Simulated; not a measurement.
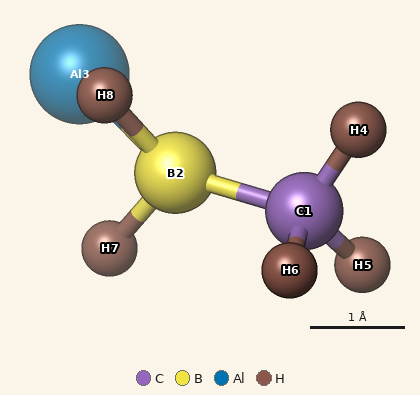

**Figure 1.** The structure as given in the input (ball-and-stick view, seen at a tilt; atoms are numbered from 1 in the order of the input). Sticks mark near contacts.

Single-point calculation, with input and output: CH5AlB

- system: CH5AlB, multiplicity 2
- method: UKS r2SCAN-D4/def2-TZVPP

The geometry comes from this level: PBE0-D4/def2-TZVP.

## The input
```yaml
crystal:
  periodic: [false, false, false]
  atoms:
    - {symbol: C, position_ang: [-0.581344, 1.192327, -0.248152]}
    - {symbol: B, position_ang: [0.372164, -0.018945, 0.035703]}
    - {symbol: Al, position_ang: [0.644894, -2.105844, 0.030898]}
    - {symbol: H, position_ang: [-1.486596, 1.158658, 0.362658]}
    - {symbol: H, position_ang: [-0.882483, 1.245357, -1.297041]}
    - {symbol: H, position_ang: [-0.077203, 2.138453, -0.015110]}
    - {symbol: H, position_ang: [1.337133, -0.284981, -0.698484]}
    - {symbol: H, position_ang: [0.655739, -0.378622, 1.189499]}
basis:
  gaussian: {orbitals: def2-TZVPP}
magnetization: {spin_polarized: true, initial_magnetization: 1}
hamiltonian: {xc: r2scan, dispersion: d4}
```

Run on 2 threads of AMD EPYC, 15 GiB of memory available, shared host.

Command:
```bash
dft run in.yaml --threads 2 --pin off --events-out ev --progress --plain --max-ram 4352MiB
```

## What the program printed
```
Functional definition: r2SCAN
  name "r2SCAN"
  cite "Furness, Kaplan, Ning, Perdew & Sun, J. Phys. Chem. Lett. 11, 8208 (2020) doi:10.1021/acs.jpclett.0c02405"
  cite "Furness, Kaplan, Ning, Perdew & Sun, J. Phys. Chem. Lett. 11, 9248 (2020) doi:10.1021/acs.jpclett.0c03077"
  parent r2scan
  parameter k0 = 0.174
  parameter k1 = 0.065
  parameter a1 = 4.9479
  exchange = r2scan_x(k0 = k0, k1 = k1, a1 = a1)
  correlation = r2scan_c
913 factors; their error is unknown
mean field evaluation 1: about -8372.8293 eV, gradient 5.1e1 eV
mean field evaluation 2: about -8265.1156 eV, gradient 1.1e2 eV
mean field evaluation 4: about -8388.0335 eV, gradient 1.1e1 eV
mean field evaluation 8: about -8389.2272 eV, gradient 1.6e-1 eV
mean field evaluation 16: about -8389.2145 eV, gradient 2.5e-3 eV
mean field -8389.21445043 eV, -308.2979446396 hartree, gradient 4.3e-5 eV, S^2 0.782717; 0 other end points of the search recorded, 0 dependent functions left out
reference -8389.21446652 eV, -308.2979452308 hartree; 15, 14 occupied and 159, 160 virtual orbitals, 913 factors
Total energy: -8389.24591711 eV, -308.2991010187 hartree
```

## Summary

- outcome: converged
- total energy: −8389.2459 eV
- mean-field energy: −8389.2145 eV
- dispersion energy: −0.0315 eV
- ⟨S²⟩: 0.783
- SCF solution under orbital rotations: stable
- wall time: 2.2 s (CPU time 4.2 s)
- peak memory: 0.26 GiB
